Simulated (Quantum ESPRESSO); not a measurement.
# Run report: LiH, band-structure run (part 1 of 2)

The run: band-structure run of LiH (Fm-3m, 2 atoms in the cell). Method and program: Kohn-Sham DFT of a periodic cell, PBEsol, GBRV 1.5 PBEsol, no spin polarisation (Quantum ESPRESSO 7.5).

The structure derives from an entry of the Crystallography Open Database.

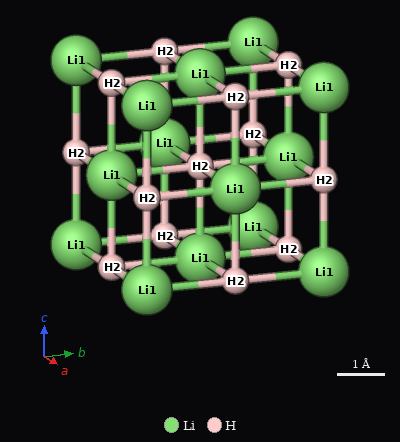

*The structure as given in the input (ball-and-stick view of the cell 4 times as large as that of the calculation, set on its symmetry axes, seen slightly off an axis; atoms are numbered from 1 in the order of the input).*

Input:
```
&CONTROL
  calculation = 'scf'
  prefix = 'pwscf'
  outdir = './tmp'
  pseudo_dir = './pseudo'
  tprnfor = .true.
  tstress = .true.
  disk_io = 'low'
/
&SYSTEM
  ibrav = 0
  nat = 2
  ntyp = 2
  ecutwfc = 45
  ecutrho = 360
  nbnd = 7
  occupations = 'smearing'
  smearing = 'fd'
  degauss = 0.00367493
/
&ELECTRONS
  conv_thr = 4d-10
  electron_maxstep = 120
  mixing_beta = 0.5
/
ATOMIC_SPECIES
Li     6.9400 li_pbesol_v1.4.uspp.F.UPF
H      1.0080 h_pbesol_v1.4.uspp.F.UPF
CELL_PARAMETERS angstrom
   0.0000000000    2.0367500000    2.0367500000
   2.0367500000    0.0000000000    2.0367500000
   2.0367500000    2.0367500000    0.0000000000
ATOMIC_POSITIONS crystal
Li     0.0000000000    0.0000000000    0.0000000000
H      0.5000000000    0.5000000000    0.5000000000
K_POINTS automatic
11 11 11 0 0 0
```

File bands.in:
```
&CONTROL
  calculation = 'bands'
  prefix = 'pwscf'
  outdir = './tmp'
  pseudo_dir = './pseudo'
  disk_io = 'low'
  verbosity = 'high'
/
&SYSTEM
  ibrav = 0
  nat = 2
  ntyp = 2
  ecutwfc = 45
  ecutrho = 360
  nbnd = 7
  occupations = 'smearing'
  smearing = 'fd'
  degauss = 0.00367493
/
&ELECTRONS
  conv_thr = 1d-08
  electron_maxstep = 120
  mixing_beta = 0.5
  diago_full_acc = .true.
  startingwfc = 'random'
/
ATOMIC_SPECIES
Li     6.9400 li_pbesol_v1.4.uspp.F.UPF
H      1.0080 h_pbesol_v1.4.uspp.F.UPF
CELL_PARAMETERS angstrom
   0.0000000000    2.0367500000    2.0367500000
   2.0367500000    0.0000000000    2.0367500000
   2.0367500000    2.0367500000    0.0000000000
ATOMIC_POSITIONS crystal
Li     0.0000000000    0.0000000000    0.0000000000
H      0.5000000000    0.5000000000    0.5000000000
K_POINTS crystal
60
 0.0000000000  0.0000000000  0.0000000000 1
 0.0625000000  0.0000000000  0.0625000000 1
 0.1250000000  0.0000000000  0.1250000000 1
 0.1875000000  0.0000000000  0.1875000000 1
 0.2500000000  0.0000000000  0.2500000000 1
 0.3125000000  0.0000000000  0.3125000000 1
 0.3750000000  0.0000000000  0.3750000000 1
 0.4375000000  0.0000000000  0.4375000000 1
 0.5000000000  0.0000000000  0.5000000000 1
 0.5000000000  0.0625000000  0.5625000000 1
 0.5000000000  0.1250000000  0.6250000000 1
 0.5000000000  0.1875000000  0.6875000000 1
 0.5000000000  0.2500000000  0.7500000000 1
 0.4375000000  0.3125000000  0.7500000000 1
 0.3750000000  0.3750000000  0.7500000000 1
 0.3375000000  0.3375000000  0.6750000000 1
 0.3000000000  0.3000000000  0.6000000000 1
 0.2625000000  0.2625000000  0.5250000000 1
 0.2250000000  0.2250000000  0.4500000000 1
 0.1875000000  0.1875000000  0.3750000000 1
 0.1500000000  0.1500000000  0.3000000000 1
 0.1125000000  0.1125000000  0.2250000000 1
 0.0750000000  0.0750000000  0.1500000000 1
 0.0375000000  0.0375000000  0.0750000000 1
 0.0000000000  0.0000000000  0.0000000000 1
 0.0625000000  0.0625000000  0.0625000000 1
 0.1250000000  0.1250000000  0.1250000000 1
 0.1875000000  0.1875000000  0.1875000000 1
 0.2500000000  0.2500000000  0.2500000000 1
 0.3125000000  0.3125000000  0.3125000000 1
 0.3750000000  0.3750000000  0.3750000000 1
 0.4375000000  0.4375000000  0.4375000000 1
 0.5000000000  0.5000000000  0.5000000000 1
 0.5250000000  0.4500000000  0.5250000000 1
 0.5500000000  0.4000000000  0.5500000000 1
 0.5750000000  0.3500000000  0.5750000000 1
 0.6000000000  0.3000000000  0.6000000000 1
 0.6250000000  0.2500000000  0.6250000000 1
 0.5833333333  0.2500000000  0.6666666667 1
 0.5416666667  0.2500000000  0.7083333333 1
 0.5000000000  0.2500000000  0.7500000000 1
 0.5000000000  0.2857142857  0.7142857143 1
 0.5000000000  0.3214285714  0.6785714286 1
 0.5000000000  0.3571428571  0.6428571429 1
 0.5000000000  0.3928571429  0.6071428571 1
 0.5000000000  0.4285714286  0.5714285714 1
 0.5000000000  0.4642857143  0.5357142857 1
 0.5000000000  0.5000000000  0.5000000000 1
 0.4821428571  0.4821428571  0.5357142857 1
 0.4642857143  0.4642857143  0.5714285714 1
 0.4464285714  0.4464285714  0.6071428571 1
 0.4285714286  0.4285714286  0.6428571429 1
 0.4107142857  0.4107142857  0.6785714286 1
 0.3928571429  0.3928571429  0.7142857143 1
 0.3750000000  0.3750000000  0.7500000000 1
 0.6250000000  0.2500000000  0.6250000000 1
 0.5937500000  0.1875000000  0.5937500000 1
 0.5625000000  0.1250000000  0.5625000000 1
 0.5312500000  0.0625000000  0.5312500000 1
 0.5000000000  0.0000000000  0.5000000000 1
```

Run on 2 threads of Arm Neoverse V2, 24 GiB of memory available, shared host.

Launch command:
```bash
OMP_NUM_THREADS=1 mpirun -n 2 pw.x -nk 2 -in pw.in > pw.out
OMP_NUM_THREADS=1 mpirun -n 2 pw.x -nk 2 -in bands.in > bands.out
```

What the program printed:
```
This program is part of the open-source Quantum ESPRESSO suite
     for quantum simulation of materials; please cite
         "P. Giannozzi et al., J. Phys.:Condens. Matter 21 395502 (2009);
         "P. Giannozzi et al., J. Phys.:Condens. Matter 29 465901 (2017);
         "P. Giannozzi et al., J. Chem. Phys. 152 154105 (2020);
          URL
     in publications or presentations arising from this work. More details at

     Message from routine setup:
     using ibrav=0 with symmetry is DISCOURAGED, use correct ibrav instead

     K-points division:     npool     =       2
     Subspace diagonalization in iterative solution of the eigenvalue problem:
     a serial algorithm will be used

     G-vector sticks info
     --------------------
     sticks:   dense  smooth     PW     G-vecs:    dense   smooth      PW
     Sum         745     367    121                13323     4645     893

     Using Slab Decomposition

     bravais-lattice index     =            0
     lattice parameter (alat)  =       5.4432  a.u.
     unit-cell volume          =     114.0354 (a.u.)^3
     number of atoms/cell      =            2
     number of atomic types    =            2
     number of electrons       =         4.00
     number of Kohn-Sham states=            7
     kinetic-energy cutoff     =      45.0000  Ry
     charge density cutoff     =     360.0000  Ry
     scf convergence threshold =      4.0E-10
     mixing beta               =       0.5000
     number of iterations used =            8  plain     mixing
     Exchange-correlation= SLA  PW   PSX  PSC
                           (   1   4  10   8   0   0   0)

     celldm(1)=   5.443166  celldm(2)=   0.000000  celldm(3)=   0.000000
     celldm(4)=   0.000000  celldm(5)=   0.000000  celldm(6)=   0.000000

     crystal axes: (cart. coord. in units of alat)
               a(1) = (   0.000000   0.707107   0.707107 )
               a(2) = (   0.707107   0.000000   0.707107 )
               a(3) = (   0.707107   0.707107   0.000000 )

     reciprocal axes: (cart. coord. in units 2 pi/alat)
               b(1) = ( -0.707107  0.707107  0.707107 )
               b(2) = (  0.707107 -0.707107  0.707107 )
               b(3) = (  0.707107  0.707107 -0.707107 )

     PseudoPot. # 1 for Li read from file:
     li_pbesol_v1.4.uspp.F.UPF
     Pseudo is Ultrasoft, Zval =  3.0
     Generated by new atomic code, or converted to UPF format
     Using radial grid of  751 points,  5 beta functions with:
                l(1) =   0
                l(2) =   0
                l(3) =   0
                l(4) =   1
                l(5) =   1
     Q(r) pseudized with 10 coefficients,  rinner =    1.150   1.150   1.150

     PseudoPot. # 2 for H  read from file:
     h_pbesol_v1.4.uspp.F.UPF
     Pseudo is Ultrasoft, Zval =  1.0
     Generated by new atomic code, or converted to UPF format
     Using radial grid of  615 points,  2 beta functions with:
                l(1) =   0
                l(2) =   0
     Q(r) pseudized with  8 coefficients,  rinner =    0.700

     atomic species   valence    mass     pseudopotential
     Li                3.00     6.94000     Li( 1.00)
     H                 1.00     1.00800     H ( 1.00)

     48 Sym. Ops., with inversion, found

   Cartesian axes

     site n.     atom                  positions (alat units)
         1        Li     tau(   1) = (   0.0000000   0.0000000   0.0000000  )
         2        H      tau(   2) = (   0.7071068   0.7071068   0.7071068  )

     number of k points=    56  Fermi-Dirac smearing, width (Ry)=  0.0037
                       cart. coord. in units 2pi/alat
        k(    1) = (   0.0000000   0.0000000   0.0000000), wk =   0.0015026
        k(    2) = (   0.0642824   0.0642824  -0.0642824), wk =   0.0120210
        k(    3) = (   0.1285649   0.1285649  -0.1285649), wk =   0.0120210
        k(    4) = (   0.1928473   0.1928473  -0.1928473), wk =   0.0120210
        k(    5) = (   0.2571297   0.2571297  -0.2571297), wk =   0.0120210
        k(    6) = (   0.3214122   0.3214122  -0.3214122), wk =   0.0120210
        k(    7) = (   0.1285649   0.0000000  -0.0000000), wk =   0.0090158
        k(    8) = (   0.1928473   0.0642824  -0.0642824), wk =   0.0360631
        k(    9) = (   0.2571297   0.1285649  -0.1285649), wk =   0.0360631
        k(   10) = (   0.3214122   0.1928473  -0.1928473), wk =   0.0360631
        k(   11) = (   0.3856946   0.2571297  -0.2571297), wk =   0.0360631
        k(   12) = (  -0.2571297  -0.3856946   0.3856946), wk =   0.0360631
        k(   13) = (  -0.1928473  -0.3214122   0.3214122), wk =   0.0360631
        k(   14) = (  -0.1285649  -0.2571297   0.2571297), wk =   0.0360631
        k(   15) = (  -0.0642824  -0.1928473   0.1928473), wk =   0.0360631
        k(   16) = (  -0.0000000  -0.1285649   0.1285649), wk =   0.0180316
        k(   17) = (   0.2571297   0.0000000  -0.0000000), wk =   0.0090158
        k(   18) = (   0.3214122   0.0642824  -0.0642824), wk =   0.0360631
        k(   19) = (   0.3856946   0.1285649  -0.1285649), wk =   0.0360631
        k(   20) = (   0.4499770   0.1928473  -0.1928473), wk =   0.0360631
        k(   21) = (  -0.1928473  -0.4499770   0.4499770), wk =   0.0360631
        k(   22) = (  -0.1285649  -0.3856946   0.3856946), wk =   0.0360631
        k(   23) = (  -0.0642824  -0.3214122   0.3214122), wk =   0.0360631
        k(   24) = (   0.0000000  -0.2571297   0.2571297), wk =   0.0180316
        k(   25) = (   0.3856946   0.0000000  -0.0000000), wk =   0.0090158
        k(   26) = (   0.4499770   0.0642824  -0.0642824), wk =   0.0360631
        k(   27) = (   0.5142595   0.1285649  -0.1285649), wk =   0.0360631
        k(   28) = (  -0.1285649  -0.5142595   0.5142595), wk =   0.0360631
        k(   29) = (  -0.0642824  -0.4499770   0.4499770), wk =   0.0360631
        k(   30) = (  -0.0000000  -0.3856946   0.3856946), wk =   0.0180316
        k(   31) = (   0.5142595   0.0000000  -0.0000000), wk =   0.0090158
        k(   32) = (   0.5785419   0.0642824  -0.0642824), wk =   0.0360631
        k(   33) = (  -0.0642824  -0.5785419   0.5785419), wk =   0.0360631
        k(   34) = (  -0.0000000  -0.5142595   0.5142595), wk =   0.0180316
        k(   35) = (   0.6428243  -0.0000000   0.0000000), wk =   0.0090158
        k(   36) = (  -0.0000000  -0.6428243   0.6428243), wk =   0.0180316
        k(   37) = (   0.2571297   0.1285649   0.0000000), wk =   0.0360631
        k(   38) = (   0.3214122   0.1928473  -0.0642824), wk =   0.0721262
        k(   39) = (   0.3856946   0.2571297  -0.1285649), wk =   0.0721262
        k(   40) = (  -0.2571297  -0.3856946   0.5142595), wk =   0.0721262
        k(   41) = (   0.3856946   0.1285649  -0.0000000), wk =   0.0360631
        k(   42) = (   0.4499770   0.1928473  -0.0642824), wk =   0.0721262
        k(   43) = (  -0.1928473  -0.4499770   0.5785419), wk =   0.0721262
        k(   44) = (  -0.1285649  -0.3856946   0.5142595), wk =   0.0721262
        k(   45) = (  -0.0642824  -0.3214122   0.4499770), wk =   0.0721262
        k(   46) = (   0.0000000  -0.2571297   0.3856946), wk =   0.0360631
        k(   47) = (   0.5142595   0.1285649   0.0000000), wk =   0.0360631
        k(   48) = (  -0.1285649  -0.5142595   0.6428243), wk =   0.0721262
        k(   49) = (  -0.0642824  -0.4499770   0.5785419), wk =   0.0721262
        k(   50) = (   0.0000000  -0.3856946   0.5142595), wk =   0.0360631
        k(   51) = (  -0.0642824  -0.5785419   0.7071068), wk =   0.0360631
        k(   52) = (  -0.0000000  -0.5142595   0.6428243), wk =   0.0360631
        k(   53) = (  -0.1928473  -0.4499770   0.7071068), wk =   0.0360631
        k(   54) = (  -0.1285649  -0.3856946   0.6428243), wk =   0.0721262
        k(   55) = (  -0.0642824  -0.4499770   0.7071068), wk =   0.0360631
        k(   56) = (   0.0000000  -0.3856946   0.6428243), wk =   0.0360631

     Dense  grid:    13323 G-vectors     FFT dimensions: (  36,  36,  36)

     Smooth grid:     4645 G-vectors     FFT dimensions: (  24,  24,  24)

     Initial potential from superposition of free atoms

     starting charge       3.5492, renormalised to       4.0000
     Starting wfcs are    6 randomized atomic wfcs +    1 random wfcs

     Self-consistent Calculation

     iteration #  1     ecut=    45.00 Ry     beta= 0.50
     Davidson diagonalization with overlap
     ethr =  1.00E-02,  avg # of iterations =  7.1

     total energy              =     -15.58698648 Ry
     estimated scf accuracy    <       0.14629579 Ry

     iteration #  2     ecut=    45.00 Ry     beta= 0.50
     Davidson diagonalization with overlap
     ethr =  3.66E-03,  avg # of iterations =  1.1

     total energy              =     -15.57997185 Ry
     estimated scf accuracy    <       0.01951852 Ry

     iteration #  3     ecut=    45.00 Ry     beta= 0.50
     Davidson diagonalization with overlap
     ethr =  4.88E-04,  avg # of iterations =  1.7

     total energy              =     -15.58227468 Ry
     estimated scf accuracy    <       0.00053264 Ry
```

The PBEsol band structure behind this (2 atoms in its input) took 4 s of wall time on 2 MPI ranks of Arm Neoverse V2. The machine was shared, so the time is rough.
